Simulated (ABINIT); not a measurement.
MoSe2 (P6_3/mmc), treated twice.

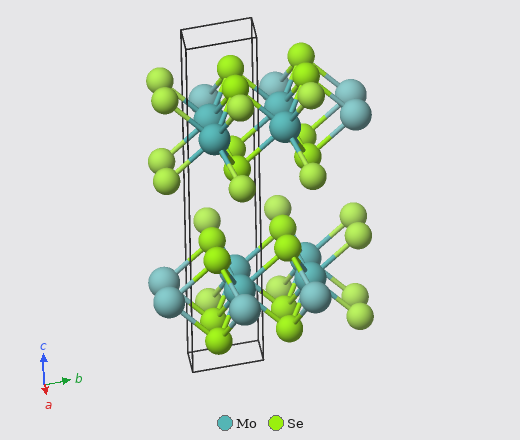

The structure (molybdenum teal, selenium green). 2×2×1 cells are drawn. Some periodic images of atoms are drawn too.

The database entry behind the starting cell has ideal inner coordinates that were not refined, so it need not match the best structure at ambient conditions.

```xyz
6
Lattice="3.2880 0.0000 0.0000 -1.6440 2.8475 0.0000 0.0000 0.0000 12.9000" Properties=species:S:1:pos:R:3 pbc="T T T"
Mo    0.0000    1.8983    3.2250
Mo    1.6440    0.9492    9.6750
Se    0.0000    1.8983    8.0625
Se    1.6440    0.9492    1.6125
Se    0.0000    1.8983   11.2875
Se    1.6440    0.9492    4.8375
```

The cell and positions come from the Crystallography Open Database and are kept as given unless a step says otherwise.

The first (ABINIT, G0W0 on PBE, norm-conserving files, 3×3×1 mesh, 148 bands, screening to 103.4 eV, Godby-Needs plasmon pole) moved the gap on the mesh from 0.89 eV to 1.47 eV.

**Question.** What gap does the second give (ABINIT, evGW on PBE, norm-conserving files, 3×3×1 mesh, 148 bands, screening to 103.4 eV, Godby-Needs plasmon pole, carried to self-consistency)?

1.61 eV, that is +0.14 eV from the first. Updating W too weakens the screening and widens the gap further.

The 3×3×1 mesh is coarse for this cell, which bears on the long-range parts of exchange and screening.

In the updated screening the q = 0 part is built from Kohn-Sham bands under a rigid shift, the other q from the quasiparticle levels.

Wall times in the study that this comes from, which may hold more runs than are used here (ABINIT, PBE, MoSe2, 6 atoms, cutoff 48 Ha), on shared hosts:

| run | k-mesh | bands | screening cutoff | frequencies | hardware | runs | wall time |
| --- | --- | --- | --- | --- | --- | --- | --- |
| SCF | 6×6×2 | – | – | – | 4 MPI ranks of Arm Neoverse V1 | 1 | 3.6 min |
| states at fixed density | 3×3×1 | 162 | – | – | 3 MPI ranks of Arm Neoverse V1 | 1 | 1.7 min |
| screening | 3×3×1 | 148 | 3.8 Ha | plasmon pole | 4 MPI ranks of Arm Neoverse V1 | 1 | 74 s |
| G0W0 self-energy | 3×3×1 | 148 | 3.8 Ha | plasmon pole | 4 MPI ranks of Arm Neoverse V1 | 1 | 13 s |
| screening, one cycle | 3×3×1 | 148 | 3.8 Ha | plasmon pole | 4 MPI ranks of Arm Neoverse V1 | 4 | 23 to 58 s each |
| evGW self-energy, one cycle | 3×3×1 | 148 | 3.8 Ha | plasmon pole | 4 MPI ranks of Arm Neoverse V1 | 2 | 64 s each |

Each time is that of one step. Some steps read the files of earlier runs, which need not all be listed here.

[Paths, hosts, dates, memory and timing lines, banners, echoed tables and standing remarks are left out of the program output.]

[Logs are printed without paths, hosts, clocks, repeated set-up lines and the standing remarks that a program may print on its own settings, such as how far it seeks lower states.]

[Runs of the session that timed out or met a known fault of the program may be left out.]

[Hosts, paths, dates, database ids (printed as entryN), source tags and the programs' standing remarks are cut or masked in the printed files.]

[G0W0 gaps are taken among the corrected bands and points alone; a level outside them can change the order at an edge.]

[Where the unnamed code stands beside ABINIT at settings called matched, ABINIT's density can come from a denser mesh and the files from another edition; pairs whose starting gaps differed by over 0.03 eV were left out, so agreement reads better than it is.]
